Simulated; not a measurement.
Run report: C12H10N2O2Ta, molecular dynamics

C12H10N2O2Ta (TaCp2(NCO)2), multiplicity 2, computed with UKS revPBE/def2-SVP.

The geometry comes from this level: PBE-D4/def2-SVP. Figures and captions count atoms from 1; the log counts them from 0 in places.

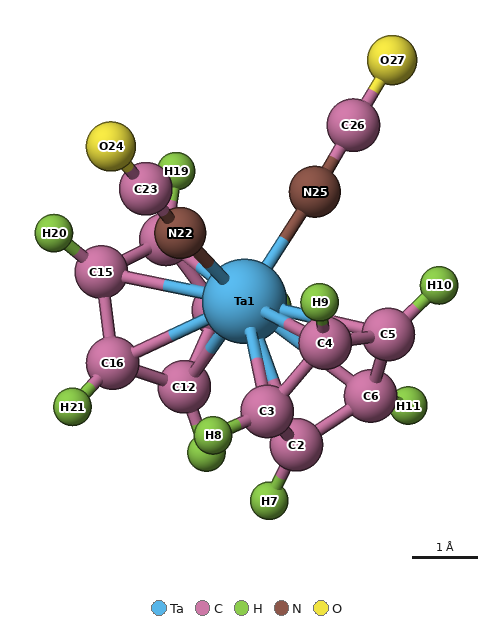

**Figure 1.** The structure as given in the input (ball-and-stick view, seen at a tilt; atoms are numbered from 1 in the order of the input). Sticks mark near contacts.

**Input**
```yaml
crystal:
  periodic: [false, false, false]
  atoms:
    - {symbol: Ta, position_ang: [0.069625, 0.011518, 0.002510]}
    - {symbol: C, position_ang: [-1.833073, -0.052756, 1.457710]}
    - {symbol: C, position_ang: [-1.004815, 1.034623, 1.888912]}
    - {symbol: C, position_ang: [0.201104, 0.461065, 2.419235]}
    - {symbol: C, position_ang: [0.115378, -0.949143, 2.306713]}
    - {symbol: C, position_ang: [-1.128064, -1.283947, 1.692796]}
    - {symbol: H, position_ang: [-2.855019, 0.040572, 1.077743]}
    - {symbol: H, position_ang: [-1.258771, 2.100438, 1.869201]}
    - {symbol: H, position_ang: [1.063335, 1.020106, 2.798074]}
    - {symbol: H, position_ang: [0.906199, -1.658348, 2.573583]}
    - {symbol: H, position_ang: [-1.490222, -2.295818, 1.475727]}
    - {symbol: C, position_ang: [-1.817657, -0.254965, -1.445327]}
    - {symbol: C, position_ang: [-0.822773, -1.194648, -1.873085]}
    - {symbol: C, position_ang: [0.269229, -0.434795, -2.414695]}
    - {symbol: C, position_ang: [-0.045890, 0.942706, -2.310508]}
    - {symbol: C, position_ang: [-1.325467, 1.073676, -1.691438]}
    - {symbol: H, position_ang: [-2.809318, -0.512321, -1.060891]}
    - {symbol: H, position_ang: [-0.897888, -2.287620, -1.845603]}
    - {symbol: H, position_ang: [1.210193, -0.847191, -2.794225]}
    - {symbol: H, position_ang: [0.616525, 1.770011, -2.587230]}
    - {symbol: H, position_ang: [-1.848942, 2.013858, -1.481231]}
    - {symbol: N, position_ang: [1.414545, 1.559395, 0.051125]}
    - {symbol: C, position_ang: [2.267320, 2.418561, 0.090755]}
    - {symbol: O, position_ang: [3.089547, 3.282239, 0.129348]}
    - {symbol: N, position_ang: [1.673366, -1.266445, -0.049194]}
    - {symbol: C, position_ang: [2.646447, -1.984666, -0.110950]}
    - {symbol: O, position_ang: [3.595095, -2.706096, -0.169036]}
basis:
  gaussian: {orbitals: def2-SVP}
magnetization: {spin_polarized: true, initial_magnetization: 1}
hamiltonian: {xc: {name: revPBE}}
md: {timestep: 0.5 fs, n_steps: 15, ensemble: nve, temperature: 1500, initial_velocities: maxwell_boltzmann, seed: 37}
scf: {omitted_lower_state_checks: [starts]}
```

Hardware: 2 CPU threads, shared host.

Launched with:
```bash
dft run in.yaml --threads 2 --pin off --events-out ev --progress --plain --max-ram 22528MiB --backend cuda --devices 0, --max-vram 18GiB
```

**Log**
```
Functional definition: revPBE
  name "revPBE"
  cite "Zhang & Yang, Phys. Rev. Lett. 80, 890 (1998) doi:10.1103/PhysRevLett.80.890"
  cite "Perdew, Burke & Ernzerhof, Phys. Rev. Lett. 77, 3865 (1996) doi:10.1103/PhysRevLett.77.3865"
  parameter kappa = 1.245
  parameter beta = 0.06672455060314922
  exchange = pbe_x(kappa = kappa, mu = beta*pi^2/3)
  correlation = pbe_c(beta = beta)
these checks for a lower state are left out or cut short: starts
3410 factors; their error is unknown
mean field evaluation 1: about -21185.6622 eV, gradient 8.2e1 eV
mean field evaluation 2: about -21040.0769 eV, gradient 1.9e2 eV
mean field evaluation 4: about -21212.1771 eV, gradient 3.6e1 eV
mean field evaluation 8: about -21218.0365 eV, gradient 7.5e-1 eV
mean field evaluation 16: about -21217.8299 eV, gradient 3.0e-2 eV
mean field -21217.82987074 eV, -779.7408657880 hartree, gradient 2.3e-5 eV, S^2 0.752666; 0 other end points of the search recorded, 0 dependent functions left out
the calculation of the forces begins
reference -21217.82993997 eV, -779.7408683323 hartree; 63, 62 occupied and 243, 244 virtual orbitals, 3410 factors
md step     0: t =     0.00 fs  T =  1500.0 K  F+E_penalty+E_count = -21217.82987074 eV  E_kin = 4.847250 eV  conserved = -21212.98262078 eV  (44 SCF iters)
these checks for a lower state are left out or cut short: starts, cluster_reference, orbital_swaps, neighbouring_geometries, increment
3410 factors; their error is unknown
mean field evaluation 32: about -21217.7186 eV, gradient 7.0e-4 eV
mean field -21217.71862550 eV, -779.7367776007 hartree, gradient 1.7e-5 eV, S^2 0.752654; 0 other end points of the search recorded, 0 dependent functions left out
[... from here on the field's lines of each further geometry are left out, up to the last ...]
md step     1: t =     0.50 fs  T =  1466.3 K  F+E_penalty+E_count = -21217.71862550 eV  E_kin = 4.738436 eV  conserved = -21212.98018946 eV  (42 SCF iters)
md step     2: t =     1.00 fs  T =  1376.9 K  F+E_penalty+E_count = -21217.42412500 eV  E_kin = 4.449397 eV  conserved = -21212.97472753 eV  (42 SCF iters)
md step     3: t =     1.50 fs  T =  1257.1 K  F+E_penalty+E_count = -21217.03039489 eV  E_kin = 4.062449 eV  conserved = -21212.96794560 eV  (42 SCF iters)
md step     4: t =     2.00 fs  T =  1138.6 K  F+E_penalty+E_count = -21216.64176228 eV  E_kin = 3.679338 eV  conserved = -21212.96242381 eV  (42 SCF iters)
md step     5: t =     2.50 fs  T =  1046.8 K  F+E_penalty+E_count = -21216.34310151 eV  E_kin = 3.382688 eV  conserved = -21212.96041330 eV  (41 SCF iters)
md step     6: t =     3.00 fs  T =   991.6 K  F+E_penalty+E_count = -21216.16632040 eV  E_kin = 3.204236 eV  conserved = -21212.96208418 eV  (42 SCF iters)
md step     7: t =     3.50 fs  T =   966.0 K  F+E_penalty+E_count = -21216.08724304 eV  E_kin = 3.121746 eV  conserved = -21212.96549692 eV  (42 SCF iters)
md step     8: t =     4.00 fs  T =   954.6 K  F+E_penalty+E_count = -21216.05318078 eV  E_kin = 3.084674 eV  conserved = -21212.96850722 eV  (42 SCF iters)
md step     9: t =     4.50 fs  T =   942.2 K  F+E_penalty+E_count = -21216.01495676 eV  E_kin = 3.044664 eV  conserved = -21212.97029276 eV  (42 SCF iters)
md step    10: t =     5.00 fs  T =   919.0 K  F+E_penalty+E_count = -21215.94108848 eV  E_kin = 2.969858 eV  conserved = -21212.97123095 eV  (42 SCF iters)
md step    11: t =     5.50 fs  T =   879.6 K  F+E_penalty+E_count = -21215.81445992 eV  E_kin = 2.842558 eV  conserved = -21212.97190175 eV  (42 SCF iters)
md step    12: t =     6.00 fs  T =   821.0 K  F+E_penalty+E_count = -21215.62526837 eV  E_kin = 2.653018 eV  conserved = -21212.97225077 eV  (42 SCF iters)
md step    13: t =     6.50 fs  T =   743.0 K  F+E_penalty+E_count = -21215.37252053 eV  E_kin = 2.401157 eV  conserved = -21212.97136389 eV  (42 SCF iters)
md step    14: t =     7.00 fs  T =   652.7 K  F+E_penalty+E_count = -21215.07715560 eV  E_kin = 2.109071 eV  conserved = -21212.96808413 eV  (42 SCF iters)
the calculation of the forces begins
reference -21214.79691387 eV, -779.6294066788 hartree; 63, 62 occupied and 243, 244 virtual orbitals, 3410 factors
these checks for a lower state are left out or cut short: starts
3410 factors; their error is unknown
mean field -21214.79684559 eV, -779.6294041696 hartree, gradient 2.3e-5 eV, S^2 0.752598; 0 other end points of the search recorded, 0 dependent functions left out
the calculation of the forces begins
reference -21214.79691387 eV, -779.6294066788 hartree; 63, 62 occupied and 243, 244 virtual orbitals, 3410 factors
md step    15: t =     7.50 fs  T =   567.6 K  F+E_penalty+E_count = -21214.79684559 eV  E_kin = 1.834301 eV  conserved = -21212.96254477 eV  (20 SCF iters)
```

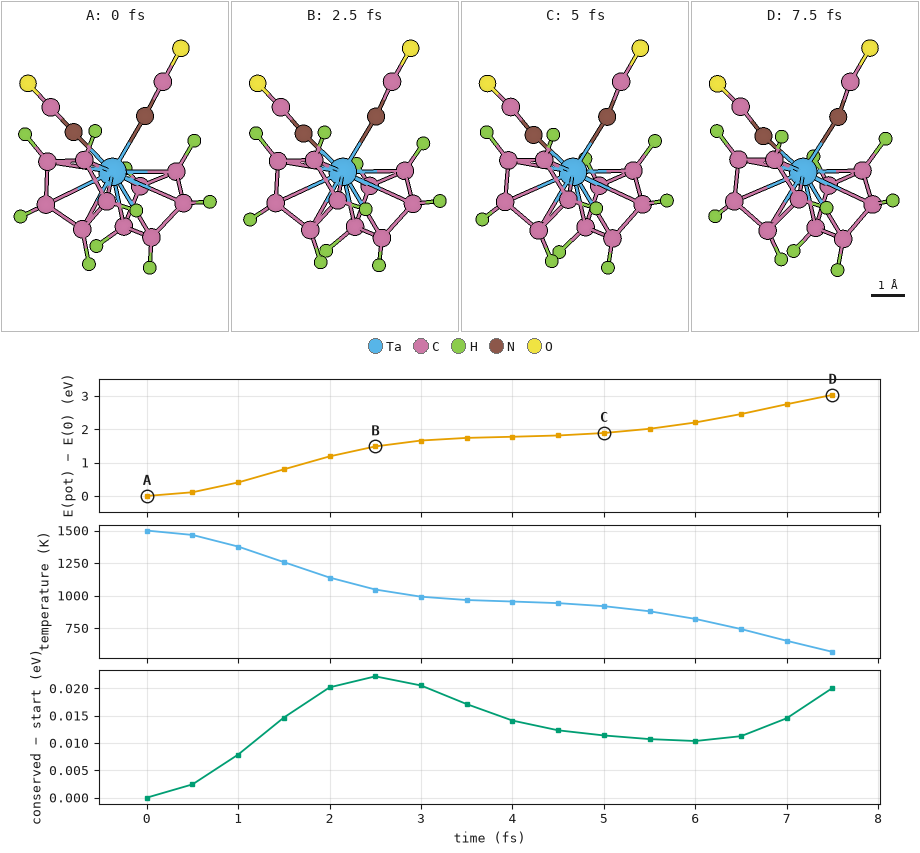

**Figure 2.** Frames of the molecular dynamics (ball-and-stick, seen at a tilt) above the curves, on which the letters mark them. The trajectory kept here has 16 frames over 7.5 fs. The temperature starts at 1500 K, ranges from 568 to 1500 K and averages 810 K over the second half. The potential energy ends 3.033 eV above its first value. The conserved quantity stays within 0.022 eV. After an unweighted best fit of the last frame on the first, the root-mean-square displacement is 0.18 Å, and H17 has moved furthest (0.47 Å).

```
Total energy: -21214.79691387 eV, -779.6294066788 hartree
Atom 0 at     0.065281     0.028314     0.009675 Å, force    -0.556720    -0.362278    -0.205676 eV/Å
Atom 1 at    -1.879134    -0.048856     1.516082 Å, force    -2.707581     1.262339    -1.661914 eV/Å
Atom 2 at    -1.049439     1.026908     1.839473 Å, force     2.644142    -2.361201     1.359653 eV/Å
Atom 3 at     0.247761     0.382779     2.338466 Å, force    -0.350624     5.423364     1.280613 eV/Å
Atom 4 at     0.140179    -0.980366     2.267638 Å, force     1.365513    -1.291965    -0.198369 eV/Å
Atom 5 at    -1.182008    -1.235582     1.701071 Å, force     2.354591     0.075616     0.834762 eV/Å
Atom 6 at    -2.935445     0.021175     0.977724 Å, force     1.982943    -0.073629     1.492880 eV/Å
Atom 7 at    -1.215723     2.020198     1.640533 Å, force    -0.482891     2.969032    -0.057738 eV/Å
Atom 8 at     1.104732     1.086777     2.784840 Å, force    -1.592058    -1.858597    -1.116189 eV/Å
Atom 9 at     1.202367    -1.469741     2.327027 Å, force    -2.489120    -0.387083     0.255079 eV/Å
Atom 10 at    -1.697423    -2.098173     1.539949 Å, force    -1.028671    -3.443471    -0.560757 eV/Å
Atom 11 at    -1.813767    -0.423383    -1.479436 Å, force     1.242462     3.846557     1.383238 eV/Å
Atom 12 at    -0.711556    -1.225830    -1.894816 Å, force    -1.084055     2.796070     0.214398 eV/Å
Atom 13 at     0.328264    -0.391425    -2.407967 Å, force     0.851454    -1.273966    -0.749137 eV/Å
Atom 14 at    -0.030277     0.941009    -2.303416 Å, force    -1.089891     0.554188    -0.108733 eV/Å
Atom 15 at    -1.243802     1.082993    -1.591139 Å, force    -2.496399    -1.583611    -0.267545 eV/Å
Atom 16 at    -2.562087    -0.721155    -0.689879 Å, force     0.189307     0.083073    -1.424121 eV/Å
Atom 17 at    -0.894722    -2.210967    -1.725161 Å, force     0.553254    -3.793099    -0.008782 eV/Å
Atom 18 at     1.273547    -0.720733    -2.841056 Å, force     0.127329    -0.230132    -0.095468 eV/Å
Atom 19 at     0.416416     1.780511    -2.800067 Å, force     0.987797     0.643207    -0.013274 eV/Å
Atom 20 at    -1.780941     2.070062    -1.520385 Å, force     0.185359    -0.933842     0.163648 eV/Å
Atom 21 at     1.404345     1.554422     0.194734 Å, force     0.832031     0.998085    -1.330044 eV/Å
Atom 22 at     2.251835     2.418877    -0.031073 Å, force     0.025330    -0.283038     2.057087 eV/Å
Atom 23 at     3.105184     3.258366     0.111130 Å, force    -0.475479    -0.317642    -0.999604 eV/Å
Atom 24 at     1.565728    -1.331771    -0.014744 Å, force     2.827924    -0.981568    -0.846751 eV/Å
Atom 25 at     2.642308    -1.927913    -0.186318 Å, force    -0.188888    -1.354154     0.990091 eV/Å
Atom 26 at     3.580351    -2.719245    -0.185508 Å, force    -1.627058     1.877746    -0.387347 eV/Å
Dipole moment:    -1.280465    -0.026975    -0.085018 e Å
Checks for a lower state left out: starts
```

**Trajectory as extended XYZ (Å, eV, eV/Å), 4 of the 16 frames kept, from step=0 to step=15**
```
27
Properties=species:S:1:pos:R:3:forces:R:3 step=0 time_fs=0.0 energy=-21217.82987 temperature=1500.0
Ta    0.0696    0.0115    0.0025   -0.0502  -0.0150   0.0014
C    -1.8331   -0.0528    1.4577   -0.2211   0.0104  -0.0014
C    -1.0048    1.0346    1.8889   -0.0718   0.1958   0.0705
C     0.2011    0.4611    2.4192    0.1222   0.1053   0.1427
C     0.1154   -0.9491    2.3067    0.1116  -0.1401   0.1318
C    -1.1281   -1.2839    1.6928   -0.0946  -0.1923   0.0177
H    -2.8550    0.0406    1.0777   -0.0169   0.0014   0.0240
H    -1.2588    2.1004    1.8692   -0.0115   0.0161   0.0146
H     1.0633    1.0201    2.7981    0.0017   0.0024   0.0235
H     0.9062   -1.6583    2.5736   -0.0018  -0.0075   0.0247
H    -1.4902   -2.2958    1.4757   -0.0103  -0.0181   0.0109
C    -1.8177   -0.2550   -1.4453   -0.2152  -0.0507   0.0011
C    -0.8228   -1.1946   -1.8731   -0.0398  -0.2000  -0.0658
C     0.2692   -0.4348   -2.4147    0.1328  -0.0775  -0.1460
C    -0.0459    0.9427   -2.3105    0.0877   0.1541  -0.1283
C    -1.3255    1.0737   -1.6914   -0.1268   0.1800  -0.0255
H    -2.8093   -0.5123   -1.0609   -0.0159  -0.0043  -0.0253
H    -0.8979   -2.2876   -1.8456   -0.0082  -0.0168  -0.0118
H     1.2102   -0.8472   -2.7942    0.0010  -0.0025  -0.0238
H     0.6165    1.7700   -2.5872   -0.0051   0.0051  -0.0220
H    -1.8489    2.0139   -1.4812   -0.0127   0.0159  -0.0124
N     1.4145    1.5594    0.0511    0.0032   0.0169  -0.0071
C     2.2673    2.4186    0.0908   -0.0202  -0.0141   0.0020
O     3.0895    3.2822    0.1293    0.2203   0.2273   0.0099
N     1.6734   -1.2664   -0.0492   -0.0016  -0.0221   0.0056
C     2.6464   -1.9847   -0.1109   -0.0027   0.0238   0.0051
O     3.5951   -2.7061   -0.1690    0.2460  -0.1936  -0.0162
27
Properties=species:S:1:pos:R:3:forces:R:3 step=5 time_fs=2.5 energy=-21216.34310 temperature=1046.8
Ta    0.0683    0.0171    0.0049   -0.3085  -0.0144  -0.0103
C    -1.8527   -0.0554    1.4759    2.6266   0.4916   1.0682
C    -1.0256    1.0204    1.8699    0.8567   2.8544   0.4263
C     0.2319    0.4273    2.3957   -4.3775  -0.1196  -1.4878
C     0.1256   -0.9615    2.2949   -1.3795   1.2149  -0.3848
C    -1.1437   -1.2470    1.6966   -0.8025  -4.4208  -0.3414
H    -2.7774    0.0263    1.0722   -3.3942   0.2577  -1.2576
H    -1.2664    2.1875    1.7684    0.4987  -2.5264   0.3964
H     0.9809    0.9982    2.7594    3.0653   1.9068   1.3108
H     0.9930   -1.5107    2.4697    1.3173  -1.9446   0.5068
H    -1.6300   -2.3302    1.4744    1.3554   2.3345   0.5076
C    -1.8213   -0.3263   -1.4595    1.1461   2.8448   0.2405
C    -0.7761   -1.1879   -1.8845   -1.8802  -4.0667   0.7979
C     0.2825   -0.4158   -2.4084    1.2784  -0.7696  -0.7665
C    -0.0403    0.9317   -2.3052    0.1642   2.2099  -0.6172
C    -1.2916    1.0875   -1.6579   -0.9685  -2.3363  -0.0307
H    -2.7177   -0.5720   -0.9007   -0.4488  -0.2545  -0.2753
H    -0.9591   -2.3858   -1.7719    0.9963   2.7603  -0.5442
H     1.2271   -0.7969   -2.8056    0.0386  -0.1074  -0.0544
H     0.5500    1.8151   -2.6829   -0.2200  -0.9090   0.4516
H    -1.8101    2.0170   -1.5042   -0.4336   0.6228   0.1958
N     1.4080    1.5542    0.1016    0.6396   0.7078  -0.4368
C     2.2656    2.4229    0.0455   -0.7393  -0.8721   0.6890
O     3.0938    3.2730    0.1249    0.3917   0.4654  -0.3200
N     1.6333   -1.2870   -0.0364    0.5655  -0.1177  -0.2034
C     2.6386   -1.9576   -0.1379    1.5109  -1.5980   0.2369
O     3.5962   -2.7163   -0.1740   -1.4988   1.3860  -0.0974
27
Properties=species:S:1:pos:R:3:forces:R:3 step=10 time_fs=5.0 energy=-21215.94109 temperature=919.0
Ta    0.0669    0.0227    0.0073   -0.5121  -0.1141  -0.1088
C    -1.8631   -0.0553    1.4978   -1.4825   1.3371  -0.8392
C    -1.0421    1.0192    1.8529    1.8172   2.1292   0.6582
C     0.2446    0.3955    2.3666   -1.7176   4.1078   0.3186
C     0.1310   -0.9694    2.2815    0.9714  -0.7680  -0.0547
C    -1.1629   -1.2308    1.6988   -0.1481  -4.6355  -0.0708
H    -2.8569    0.0237    1.0118    0.2671  -0.0283   0.5540
H    -1.2474    2.1395    1.6902    0.2631  -1.5257   0.5461
H     1.0408    1.0597    2.7795   -0.1556  -0.7686  -0.3615
H     1.1331   -1.4617    2.3915   -1.3584  -0.8840   0.1909
H    -1.6952   -2.2403    1.5003    1.2550   1.2057   0.2899
C    -1.8199   -0.3842   -1.4722    0.8790   3.7999   1.1414
C    -0.7382   -1.1999   -1.8922   -2.3866  -3.2691   1.1118
C     0.3017   -0.4006   -2.4059    1.5320  -1.2321  -0.9712
C    -0.0342    0.9310   -2.3029   -0.4183   2.3159  -0.6285
C    -1.2628    1.0907   -1.6244   -1.9979  -2.2201  -0.0171
H    -2.6463   -0.6445   -0.7613    0.2962  -0.0626  -1.2018
H    -0.9639   -2.3360   -1.7290    1.3386   1.6504  -0.7315
H     1.2467   -0.7529   -2.8204    0.1289  -0.2023  -0.1038
H     0.4741    1.8122   -2.7539    0.2854  -0.5636   0.4625
H    -1.7928    2.0492   -1.5169   -0.0794  -0.2047   0.1451
N     1.4041    1.5520    0.1501    0.9903   1.1164  -0.9297
C     2.2604    2.4232    0.0037   -0.7415  -0.9761   1.4149
O     3.0993    3.2653    0.1192    0.1132   0.2300  -0.6520
N     1.5958   -1.3081   -0.0244    1.7028  -0.5820  -0.5165
C     2.6375   -1.9381   -0.1636    1.2553  -1.9384   0.5976
O     3.5921   -2.7216   -0.1793   -2.0976   2.0828  -0.2437
27
Properties=species:S:1:pos:R:3:forces:R:3 step=15 time_fs=7.5 energy=-21214.79685 temperature=567.6
Ta    0.0653    0.0283    0.0097   -0.5567  -0.3623  -0.2057
C    -1.8791   -0.0489    1.5161   -2.7076   1.2623  -1.6619
C    -1.0494    1.0269    1.8395    2.6441  -2.3612   1.3597
C     0.2478    0.3828    2.3385   -0.3506   5.4234   1.2806
C     0.1402   -0.9804    2.2676    1.3655  -1.2920  -0.1984
C    -1.1820   -1.2356    1.7011    2.3546   0.0756   0.8348
H    -2.9354    0.0212    0.9777    1.9829  -0.0736   1.4929
H    -1.2157    2.0202    1.6405   -0.4829   2.9690  -0.0577
H     1.1047    1.0868    2.7848   -1.5921  -1.8586  -1.1162
H     1.2024   -1.4697    2.3270   -2.4891  -0.3871   0.2551
H    -1.6974   -2.0982    1.5399   -1.0287  -3.4435  -0.5608
C    -1.8138   -0.4234   -1.4794    1.2425   3.8466   1.3832
C    -0.7116   -1.2258   -1.8948   -1.0841   2.7961   0.2144
C     0.3283   -0.3914   -2.4080    0.8515  -1.2740  -0.7491
C    -0.0303    0.9410   -2.3034   -1.0899   0.5542  -0.1087
C    -1.2438    1.0830   -1.5911   -2.4964  -1.5836  -0.2675
H    -2.5621   -0.7212   -0.6899    0.1893   0.0831  -1.4241
H    -0.8947   -2.2110   -1.7252    0.5533  -3.7931  -0.0088
H     1.2735   -0.7207   -2.8411    0.1273  -0.2301  -0.0955
H     0.4164    1.7805   -2.8001    0.9878   0.6432  -0.0133
H    -1.7809    2.0701   -1.5204    0.1854  -0.9338   0.1636
N     1.4043    1.5544    0.1947    0.8320   0.9981  -1.3300
C     2.2518    2.4189   -0.0311    0.0253  -0.2830   2.0571
O     3.1052    3.2584    0.1111   -0.4755  -0.3176  -0.9996
N     1.5657   -1.3318   -0.0147    2.8279  -0.9816  -0.8468
C     2.6423   -1.9279   -0.1863   -0.1889  -1.3542   0.9901
O     3.5804   -2.7192   -0.1855   -1.6271   1.8777  -0.3873
```

**Key numbers**

```csv
quantity,value
outcome,finished
mean temperature over the second half,810 K
trajectory,"15 steps, 7.5 fs"
ensemble,nve
temperature in the input,1500 K
time step,0.5 fs
potential energy (last step),−21214.7969 eV
⟨S²⟩ (last step),0.753
SCF solution under orbital rotations (last step),stable
largest force (length of the vector) (last step),5.584 eV/Å
dipole moment (last step),6.17 D
wall time,88 s (CPU time 71 s)
peak memory,1.1 GiB
```

**Remarks**

So short a trajectory is not equilibrated.

Hardware: one NVIDIA H100 GPU, with 2 threads of AMD EPYC 7R13. The machine and GPU were shared with other jobs. The program was a development build.
